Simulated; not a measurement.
# What BiSe (Fm-3m) distorts into

Wanted: the energy along a soft mode of BiSe (Fm-3m) and the structure at the end.

Calculated with an electronic-structure code; DFT PBEsol, scalar-relativistic, plane waves, PAW; PAW set soft_1.

**1. The starting structure**

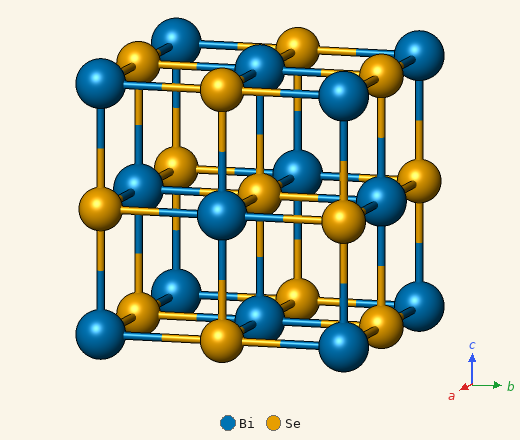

The cell as given, slightly off an axis (bismuth blue, selenium orange). This picture shows the conventional cell, with its axes. Some periodic images of atoms are drawn too.

**2. Response at finite wavevector**

The cell comes from relaxations at this level that are not shown. Stability and thermal properties need the whole zone. Linear response on a 4×4×4 q mesh gives force constants as far as a supercell of that size would.

input.yaml reads:

```yaml
crystal:
  lattice:
    - [0.0, 3.0302887857, 3.0302887857]
    - [3.0302887857, 0.0, 3.0302887857]
    - [3.0302887857, 3.0302887857, 0.0]
  atoms:
    - { symbol: Bi, position: [0.0, 0.0, 0.0] }
    - { symbol: Se, position: [0.5, 0.5, 0.5] }
kpoints:
  mp_grid: { grid: [12, 12, 12] }
hamiltonian:
  xc: pbesol
  pseudopotentials: { kind: paw, paw: { folder: soft_1 }, xc_functional: pbe }
scf:
  occupations: { method: methfessel_paxton, width: 0.2 }
output:
  eigenvalues: true
phonons:
  method: dfpt
  qmesh: [4, 4, 4]
  temperatures: { t_max: 1000, t_step: 50 }
  qpath:
    path:
      - [[0.0, 0.0, 0.0], [0.5, 0.0, 0.5], [0.625, 0.25, 0.625]]
      - [[0.375, 0.375, 0.75], [0.0, 0.0, 0.0], [0.5, 0.5, 0.5], [0.5, 0.25, 0.75], [0.5, 0.0, 0.5]]
    npoints: 10
```

Launch:

```console
> dft run input.yaml --threads 4 --pin off --max-ram 10240MiB --backend cpu --events-out ev --progress --plain --runs-dir out
```

Numbers of over 12 decimals in the logs are rounded to 6 here.

Log:

```text
Engine: dft, aarch64-unknown-linux-gnu
Pseudopotentials: kind: paw
Pseudopotential: Bi, paw, valence charge 15, recommended cutoff 420 eV (normal), soft_1/Bi.paw
Pseudopotential: Se, paw, valence charge 16, recommended cutoff 420 eV (normal), soft_1/Se.paw
Functional definition: PBEsol
  exchange = pbesol_x
  correlation = pbesol_c
Crystal: 2 atoms, lattice volume = 55.652 Å³
Basis set: ecut = 420 eV, 1067 PW (Γ), exchange–correlation on 60×60×60 points (8 copies of the dense FFT grid, shifted against one another)
Bands: 20, of which v1, the nominal top of the filled ones, is band 16 counted from 1 (15 counted from 0)
Symmetry: 48 space group operations
k-points: 72 of 1728
Non-local potential: Bi, projectors of the file, l = 0: 2, l = 1: 2, l = 2: 2, l = 3: 1
Non-local potential: Se, projectors of the file, l = 0: 2, l = 1: 2, l = 2: 3, l = 3: 1
PAW form: soft (Blöchl's): semilocal exchange-correlation on the pseudo side does not see the compensation charge
PAW frozen core: Bi, regenerated for the run's functional, and the local potential with it (the file was generated under x = pbe(κ = 0.804, μ = 0.219515), c = pbe(β = 0.066725))
PAW frozen core: Se, regenerated for the run's functional, and the local potential with it (the file was generated under x = pbe(κ = 0.804, μ = 0.219515), c = pbe(β = 0.066725))
PAW one-centre angular grid: Bi, 590 points (default); XC on 64 Gauss nodes
PAW one-centre angular grid: Se, 590 points (default); XC on 64 Gauss nodes
Initial density: superposition of atomic densities (chi_scale 0.1, normalization cell, long waves kept (reshape's long-wave potential 0.00 eV rms))
Initial wavefunctions: pseudopotential atomic-orbital guess
Functional: x = pbesol(κ = 0.804, μ = 0.123457), c = pbesol(β = 0.046)
SCF iter   1: F=—  HF=-17669.204036 eV  |F-HF|=—  |Δ(HF+E_count)|=         —  Δρ=2.42e-2  dr2=4.57e-1  ethr=3.10e-3  ⟨swp⟩=5.7  Hψ=6682  notcnv=0
preconditioner: auto → Kerker (q_TF=auto, 2.475 Å⁻¹)  [metal: Δε(μ)=0.026 eV  Ē_g=10.418 eV  σ=0.200 eV  W_gap=0.11  n_scr=14 (ndim 8)  ℏωp=16.5 eV  f_vac=0.000  D(μ)=1.15/eV (n_scr^D=8)]
SCF iter   2: F=—  HF=-17669.082461 eV  |F-HF|=—  |Δ(HF+E_count)|=   1.22e-1  S|Δr|=    0.00e0  Δρ=1.28e-2  dr2=9.74e-2  ethr=1.48e-3  ⟨swp⟩=2.0  Hψ=2286  notcnv=0  defer=24
SCF iter   3: F=—  HF=-17669.048693 eV  |F-HF|=—  |Δ(HF+E_count)|=   3.38e-2  S|Δr|=    0.00e0  Δρ=3.55e-3  dr2=4.95e-3  ethr=3.14e-4  ⟨swp⟩=2.1  Hψ=2836  notcnv=0  defer=24
SCF iter   4: F=—  HF=-17669.047193 eV  |F-HF|=—  |Δ(HF+E_count)|=   1.50e-3  S|Δr|=    0.00e0  Δρ=1.22e-3  dr2=1.04e-3  ethr=1.60e-5  ⟨swp⟩=2.0  Hψ=2654  notcnv=0  defer=24
SCF iter   5: F=—  HF=-17669.047165 eV  |F-HF|=—  |Δ(HF+E_count)|=   2.80e-5  S|Δr|=    0.00e0  Δρ=3.60e-4  dr2=9.65e-5  ethr=3.34e-6  ⟨swp⟩=2.6  Hψ=2451  notcnv=0  defer=24
SCF iter   6: F=—  HF=-17669.047174 eV  |F-HF|=—  |Δ(HF+E_count)|=   8.45e-6  S|Δr|=    0.00e0  Δρ=1.19e-4  dr2=1.28e-5  ethr=3.11e-7  ⟨swp⟩=2.1  Hψ=2539  notcnv=0  defer=24
SCF iter   7: F=—  HF=-17669.047179 eV  |F-HF|=—  |Δ(HF+E_count)|=   5.33e-6  S|Δr|=    0.00e0  Δρ=3.04e-5  dr2=6.34e-7  ethr=4.13e-8  ⟨swp⟩=2.7  Hψ=2358  notcnv=0  defer=24
SCF iter   8: F=—  HF=-17669.047173 eV  |F-HF|=—  |Δ(HF+E_count)|=   5.90e-6  S|Δr|=    0.00e0  Δρ=3.95e-6  dr2=1.14e-8  ethr=2.04e-9  ⟨swp⟩=2.0  Hψ=1796  notcnv=0  defer=24
SCF iter   9: F=—  HF=-17669.047173 eV  |F-HF|=—  |Δ(HF+E_count)|=  1.13e-10  S|Δr|=    0.00e0  Δρ=5.88e-7  dr2=1.54e-10  ethr=3.68e-11  ⟨swp⟩=2.0  Hψ=2557  notcnv=0  defer=24
SCF iter  10: F=-17669.047173 eV  HF=-17669.047173 eV  |F-HF|=7.28e-12  |Δ(HF+E_count)|=  6.91e-11  S|Δr|=    0.00e0  Δρ=7.57e-8  dr2=2.36e-12  ethr=1.00e-12  ⟨swp⟩=5.9  Hψ=7590  notcnv=0
SCF 1 converged in 10 iterations: F = -17669.047173 eV  dr2 = 2.36e-12
  greatest PAW one-centre occupation: 1.000 electrons in one spin orbital (limit 2), on the Se atom at site 1 (counted from 0), in its partial waves of l = 2
phonons: the bands overlap, so this run is a metal and interpolates without the dipole-dipole term. If the crystal is really an insulator or semiconductor, its LO-TO splitting is missing
NSCF: frozen V_eff on 72 k-points
WARN: eigensolver did not converge in 11 slots of this pass, the one above among them; of largest residual over every band (k=40): 1 band(s) unlocked (lowest unlocked band 19, counted from 0; max residual 2.79e-3 eV among the unlocked bands, 2.79e-3 eV over every band); of lowest unlocked band (k=27): band 19
NSCF: frozen V_eff on 163 k-points
DFPT response loops at q = (0, 0, 0) (fractional): preconditioner auto → Kerker (q_TF=auto, 2.475 Å⁻¹) (partly filled bands, converged f_vac=0.003); β = 1.00, the filter's whole step (`scf.mixing.beta` (0.50) is not read by the response loops under this deck's `scf.mixing.preconditioner`; to damp them name `kerker` or `kerker_dos`, under which they read `scf.mixing.beta`, and type it under 1.00, their step now; both keys bind the ground state too); Broyden in place of MSR1
NSCF: frozen V_eff on 1872 k-points
DFPT response loops at q = (0, 0, 0.25) (fractional): mixed as the last ones told, above
NSCF: frozen V_eff on 952 k-points
DFPT response loops at q = (0, 0, -0.5) (fractional): mixed as the last ones told, above
NSCF: frozen V_eff on 1020 k-points
DFPT response loops at q = (0, 0.25, 0.25) (fractional): mixed as the last ones told, above
NSCF: frozen V_eff on 3456 k-points
DFPT response loops at q = (0, 0.25, -0.5) (fractional): mixed as the last ones told, above
NSCF: frozen V_eff on 1872 k-points
DFPT response loops at q = (0, 0.25, -0.25) (fractional): mixed as the last ones told, above
NSCF: frozen V_eff on 560 k-points
DFPT response loops at q = (0, -0.5, -0.5) (fractional): mixed as the last ones told, above
NSCF: frozen V_eff on 1020 k-points
DFPT response loops at q = (0.25, -0.5, -0.25) (fractional): mixed as the last ones told, above
SCF converged after 10 iterations
Stability not checked: this state was not tested for a lower state beside it, because cold or Methfessel-Paxton smearing, or corrected tetrahedra, fill the levels in a way that the test cannot read (fill_not_monotonic; see scf.lower_state_search)
Free energy (F): -17669.047173 eV
Harris-Foulkes:  -17669.047173 eV  (|F-HF|=7.28e-12)
Internal energy: -17669.048600 eV  (E = F + TS)
E sigma→0 (E₀):  -17669.047530 eV
Entropy (-TS):   0.001427 eV (0.713 meV/atom)
Fermi energy:    10.389057 eV
--- Per-component energies (eV) ---
  E_band       = -467.083131
  E_kinetic    = 362.934736
  E_local      = -3857.159228  (includes V_loc(G=0)·N_el)
  E_nonlocal   = 58.510143
  E_hartree    = 1836.834920
  E_xc         = -235.385093
  E_vxc        = -221.640835  (∫ρ·V_xc dr)
  E_paw        = -12594.618942  (= ΣΔE_a)
  E_vpaw       = -483.397628  (= ΣTr[D̂ρ^β])
  E_aug_tail   = -0.000101  (compensation charges beyond the density's cutoff)
  E_ewald      = -3241.263282
  E_core_change = 1.098246  (= ΣΔE_core)
  E_smearing   = 0.001427  (= −TS)
  E_closure    = -0.000000  (closes the sum)
  Σ components = -17669.047173   (vs F -17669.047173, Δ=0.00e0)
--- Band table (eV; the first three rows and the last of 72) ---
  k-point 0: bands = [... 12 lower, 7.3056, 7.3056, 7.3056, 13.0267, 13.0267, 13.0267, 15.6152, 15.6152]
  k-point 1: bands = [... 12 lower, 7.3251, 7.3251, 7.3886, 12.5721, 12.7300, 12.7300, 15.4751, 15.7667]
  k-point 2: bands = [... 12 lower, 7.3853, 7.3853, 7.5980, 11.6770, 12.0656, 12.0656, 15.3828, 16.1858]
  k-point 71: bands = [... 12 lower, 4.7424, 4.7424, 8.3262, 10.2556, 14.0367, 14.0367, 16.4399, 16.4399]
--- Phonons (Γ-DFPT): 2 representative perturbations + reference (Σ response iterations 6) ---
  ASR residual: 4.951e-5 → 0.000e0 eV/Å²; symmetrization residual: 1.410e-5 eV/Å²
  ASR residual per site (eV/Å²): 3.60e-5 4.95e-5
  Γ frequencies (cm⁻¹): 0.00 0.00 0.00 107.48 107.48 107.48
--- Phonons (arbitrary-q DFPT): 8 irreducible q on the 4×4×4 mesh ---
  q = [0.0000, 0.0000, 0.0000] (star 1, of the zone-centre solve; hermiticity 1.16e-5, symmetrization 6.93e-12): -0.00 -0.00 0.00 107.48 107.48 107.48
  q = [0.0000, 0.0000, 0.2500] (star 8, 2 solved perturbations on 936 of 1728 k-point pairs; hermiticity 1.78e-5, symmetrization 1.40e-11): 44.27 44.27 58.27 84.93 84.93 106.30
  q = [0.0000, 0.0000, -0.5000] (star 4, 2 solved perturbations on 476 of 1728 k-point pairs; hermiticity 3.33e-13, symmetrization 4.32e-12): 64.28 64.28 93.03 116.37 116.37 133.69
  q = [0.0000, 0.2500, 0.2500] (star 6, 4 solved perturbations in 1608 linear systems a pass and spin channel, the states on 510 of 1728 k-point pairs; hermiticity 1.10e-5, symmetrization 6.81e-13): -15.99 -15.99 77.44 86.27 86.27 123.97
  q = [0.0000, 0.2500, -0.5000] (star 24, 4 solved perturbations in 5328 linear systems a pass and spin channel, the states on 1728 of 1728 k-point pairs; hermiticity 2.05e-5, symmetrization 4.08e-12): 51.20 55.57 67.72 89.98 93.15 103.01
  q = [0.0000, 0.2500, -0.2500] (star 12, 4 solved perturbations in 2892 linear systems a pass and spin channel, the states on 936 of 1728 k-point pairs; hermiticity 9.24e-6, symmetrization 3.76e-13): -35.16 65.06 68.72 86.25 115.21 127.92
  q = [0.0000, -0.5000, -0.5000] (star 3, 4 solved perturbations in 886 linear systems a pass and spin channel, the states on 280 of 1728 k-point pairs; hermiticity 1.42e-5, symmetrization 2.39e-12): -43.63 -43.63 28.39 65.41 65.41 74.06
  q = [0.2500, -0.5000, -0.2500] (star 6, 4 solved perturbations in 1544 linear systems a pass and spin channel, the states on 510 of 1728 k-point pairs; hermiticity 4.53e-6, symmetrization 2.92e-12): -14.95 -14.95 70.04 70.04 77.29 118.76
  sum rule: each row above includes the acoustic sum rule's correction from the zone centre's row sums; it moved no ω² by more than (0.41 cm⁻¹)²
  mesh force constants: q→R imaginary residual 2.26e-18; ASR residual 4.951e-5 → 0.000e0 eV/Å²; symmetrization residual 4.441e-15 eV/Å²
  interpolated dispersion: 62 rows × 6 modes
  density of states and harmonic sums: on the 20×20×20 q-mesh, interpolated from the force constants of a 4×4×4 supercell (no non-analytic term)
  largest difference from the sums on the solved wave vectors: F 9.34e-2 eV, S 1.16e-4 and C_V 2.42e-5 eV/K
  zero-point energy: 0.026807 eV/cell   skipped modes (ω ≤ 0): 139, of them read as no rigid motion or as one in doubt: 136 (4.373e-1 modes/cell left out, lowest -43.63 cm⁻¹)   left out of the sums: 7.29e-2 of the cell's modes: C_V's classical limit lies that fraction below 3 k_B per atom; for a crystal, a wire or a layer, F and S can be off by more, and a phonons.interpolated_qmesh denser along its periods is the remedy for the sampling
```

The job ended after 5.8 min (4 threads of Arm Neoverse V2, shared host; peak memory 4.2 GiB).

This step gave:

- volume per atom: 27.83 Å³
- gap on the k-mesh: 0 eV
- sum-rule residual before enforcement: 4.95e-5 eV/Å²
- lowest frequency on the path: -43.63 cm⁻¹
- point group: m-3m
- highest frequency on the path or at a solved wavevector: 133.7 cm⁻¹
- highest optical mode at the zone centre (no LO-TO term): 107.5 cm⁻¹
- lowest optical zone-centre mode: 107.5 cm⁻¹
- lowest mode on the q mesh (acoustic modes at Γ apart): -43.63 cm⁻¹

Frequencies (cm⁻¹) solved at each irreducible wavevector; negative means imaginary. Frequencies by wavevector, by row:

```csv
q in reciprocal lattice units,star,mode 1,mode 2,mode 3,mode 4,mode 5,mode 6
0 0 0,1,0,0,0,107.5,107.5,107.5
0 0 0.25,8,44.3,44.3,58.3,84.9,84.9,106.3
0 0 -0.5,4,64.3,64.3,93,116.4,116.4,133.7
0 0.25 0.25,6,-16,-16,77.4,86.3,86.3,124
0 0.25 -0.5,24,51.2,55.6,67.7,90,93.2,103
0 0.25 -0.25,12,-35.2,65.1,68.7,86.2,115.2,127.9
0 -0.5 -0.5,3,-43.6,-43.6,28.4,65.4,65.4,74.1
0.25 -0.5 -0.25,6,-14.9,-14.9,70,70,77.3,118.8
```

Interpolated from a 4×4×4 q mesh. Phonon branches along the path, in cm⁻¹:

```csv
point,branch 1,branch 2,branch 3,branch 4,branch 5,branch 6
Γ,0,0,0,108,108,108
X,-44,-44,28,65,65,74
U,-13,56,66,72,82,94
jump to K,-13,56,66,72,82,94
Γ,0,0,0,108,108,108
L,64,64,93,116,116,134
W,-15,-15,70,70,77,119
X,-44,-44,28,65,65,74
```

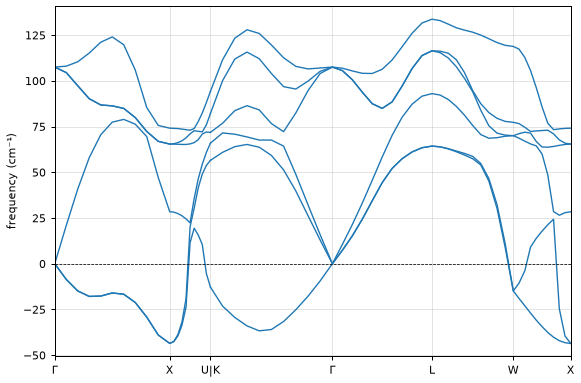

Phonon branches along the path.

Symmetry leaves 8 wavevectors to solve. The lowest mode among them, the acoustic zeros apart, lies at q = (0, -0.5, -0.5) and is imaginary, 43.6i cm⁻¹, so the energy falls along it.

**3. The mode frozen in, largest atomic shift 0 Å**

The mode followed lies at q = (0, -0.5, -0.5) with frequency 43.6i cm⁻¹ and is 2-fold degenerate, the softest among the wavevectors solved. At small amplitude the distorted cell has space group no. 63 by a symmetry search on the positions. The undistorted cell that holds it gives the zero of energy on the same k mesh.

System of this step: BiSe. Symmetry: Fm-3m, No. 225, cubic system. The conventional cell has a = 6.061 Å, b = 6.061 Å, c = 6.061 Å, α = 90.00°, β = 90.00°, γ = 90.00°. Nearest to Bi lie 6 Se at 3.03 Å. Nearest to Se lie 6 Bi at 3.03 Å. Farther neighbours and most contacts between anions are not listed.

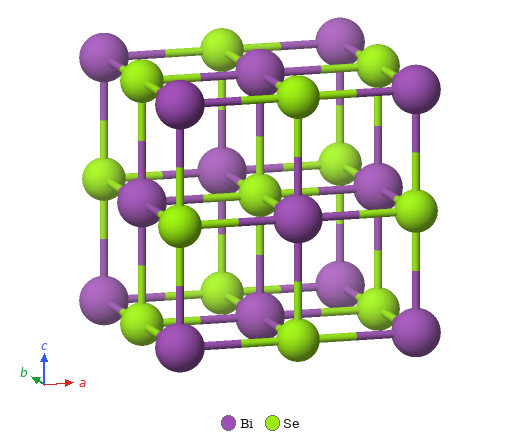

The cell of this step (bismuth purple, selenium green). Some periodic images of atoms are drawn too.

input.yaml, the sections that differ from step 2:

```yaml
crystal:
  lattice:
    - [0.0, -3.0302887857, -3.0302887857]
    - [0.0, 3.0302887857, -3.0302887857]
    - [6.0605775713, 0.0, 0.0]
  atoms:
    - { symbol: Bi, position: [0.5, 0.5, 0.5] }
    - { symbol: Bi, position: [0.0, 0.0, 0.0] }
    - { symbol: Se, position: [0.5, 0.5, 0.0] }
    - { symbol: Se, position: [0.0, 0.0, 0.5] }
kpoints:
  mp_grid: { grid: [10, 10, 8] }
output:
  forces: true
  stress: true
  eigenvalues: true
# hamiltonian, scf: as in step 2
# phonons: removed
```

Log:

```text
[...]
Crystal: 4 atoms, lattice volume = 111.304 Å³
Basis set: ecut = 420 eV, 2173 PW (Γ), exchange–correlation on 60×60×90 points (8 copies of the dense FFT grid, shifted against one another)
Bands: 38, of which v1, the nominal top of the filled ones, is band 31 counted from 1 (30 counted from 0)
Symmetry: 32 space group operations
[...]
k-points: 105 of 800
[...]
k-point 0: bands = [... 27 lower, 7.3042, 7.3071, 7.3071, 12.7497, 13.0269, 13.0279, 13.0279, 14.1932, ... 3 higher]
  k-point 1: bands = [... 27 lower, 7.2367, 7.2367, 7.5321, 12.3150, 12.8053, 13.0176, 13.0176, 14.1121, ... 3 higher]
  k-point 2: bands = [... 27 lower, 7.0437, 7.0437, 8.0811, 11.0083, 12.9719, 13.0353, 13.0353, 13.5814, ... 3 higher]
  k-point 104: bands = [... 27 lower, 4.7437, 8.3252, 8.3252, 10.2556, 10.2556, 14.0376, 14.0376, 14.0376, ... 3 higher]
[key lines of the parts left out:]
SCF converged after 8 iterations
Free energy (F): -35338.083261 eV
Fermi energy:    10.427312 eV
P = ⅓ Tr σ = 0.0036 GPa (0.036 kbar)
```

Wall time 5.3 s (4 threads); peak memory 0.62 GiB.

This step gave:

| Quantity | Value |
| --- | --- |
| pressure | 0.003593 GPa |
| energy from the undistorted cell | 0 meV/atom |

The run ends at a pressure of 0.00 GPa.

**4. The mode frozen in, largest atomic shift 0.14 Å**

The atoms are moved along the unstable eigenvector, the largest shift by 0.14 Å, with the cell fixed.

input.yaml, the sections that differ from step 3:

```yaml
crystal:
  lattice:
    - [0.0, -3.0302887857, -3.0302887857]
    - [0.0, 3.0302887857, -3.0302887857]
    - [6.0605775713, 0.0, 0.0]
  atoms:
    - { symbol: Bi, position: [0.4944522087, 0.4944522087, 0.5] }
    - { symbol: Bi, position: [0.0055477913, 0.0055477913, 0.0] }
    - { symbol: Se, position: [0.5231001086, 0.5231001086, 0.0] }
    - { symbol: Se, position: [-0.0231001086, -0.0231001086, 0.5] }
# kpoints, hamiltonian, scf, output: as in step 3
```

Log:

```text
[...]
Crystal: 4 atoms, lattice volume = 111.304 Å³
Basis set: ecut = 420 eV, 2173 PW (Γ), exchange–correlation on 60×60×90 points (8 copies of the dense FFT grid, shifted against one another)
Bands: 38, of which v1, the nominal top of the filled ones, is band 31 counted from 1 (30 counted from 0)
Symmetry: 8 space group operations
[...]
k-points: 155 of 800
[...]
k-point 0: bands = [... 27 lower, 7.2861, 7.2996, 7.3562, 12.5587, 12.9820, 13.0704, 13.2409, 13.9755, ... 3 higher]
  k-point 1: bands = [... 27 lower, 7.2140, 7.2321, 7.5839, 12.2782, 12.5742, 13.0482, 13.2681, 13.8808, ... 3 higher]
  k-point 2: bands = [... 27 lower, 7.0172, 7.0461, 8.1216, 10.9937, 12.6366, 13.0009, 13.3822, 13.6174, ... 3 higher]
  k-point 154: bands = [... 27 lower, 4.7447, 8.3156, 8.3156, 10.2709, 10.2709, 14.0423, 14.0423, 14.0949, ... 3 higher]
[key lines of the parts left out:]
SCF converged after 8 iterations
Free energy (F): -35338.088773 eV
Fermi energy:    10.445199 eV
P = ⅓ Tr σ = 0.1283 GPa (1.283 kbar)
```

Elapsed: 7.9 s, on 4 threads; peak memory 0.73 GiB; 31 s of CPU time.

This step gave:

| Property | Result |
| --- | --- |
| pressure | 0.1283 GPa |
| energy from the undistorted cell | -1.359 meV/atom |

The energy, extrapolated to zero smearing, is -1.36 meV/atom against the undistorted cell.

The run ends at a pressure of 0.13 GPa, with forces up to 0.099 eV/Å.

**5. Energy along the mode, all amplitudes (two of the runs are shown above)**

An imaginary frequency means negative curvature, so the energy should fall and then rise again as anharmonic terms take over.

Numbers from this step:

```
depth at the lowest point sampled  : 1.359 meV/atom
largest atomic shift at that point : 0.14 Å
```

The energy from the parent by largest atomic shift:

```csv
largest atomic shift (Å),energy from the parent (meV/atom)
0.000,0
0.040,-0.297
0.080,-0.938
0.140,-1.36
0.220,1.99
0.320,17.8
```

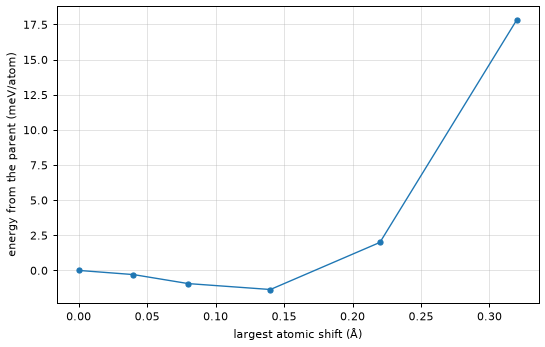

Energy from the parent against largest atomic shift.

Displacement at unit largest shift by atom:

```csv
atom,x (Å),y (Å),z (Å),size
Bi1,0.00,0.00,0.24,0.24
Bi2,0.00,0.00,-0.24,0.24
Se3,0.00,0.00,-1.00,1.00
Se4,0.00,0.00,1.00,1.00
```

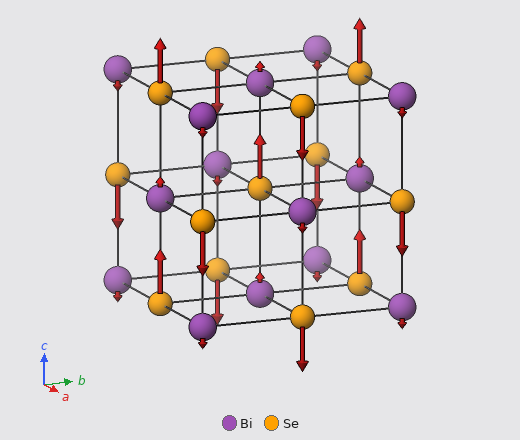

Displacement at unit largest shift as arrows, the longest 1 Å. Some periodic images of atoms are drawn too.

The lowest of the steps tried is at 0.14 Å, 1.36 meV/atom below the parent; the bottom of the well need not coincide with a step.

(Continued in part 2 of 2.)

[Logs are printed without paths, hosts, clocks, repeated set-up lines and the standing remarks that a program may print on its own settings, such as how far it seeks lower states.]

[Hosts, paths, dates, database ids (printed as entryN), source tags and the programs' standing remarks are cut or masked in the printed files.]
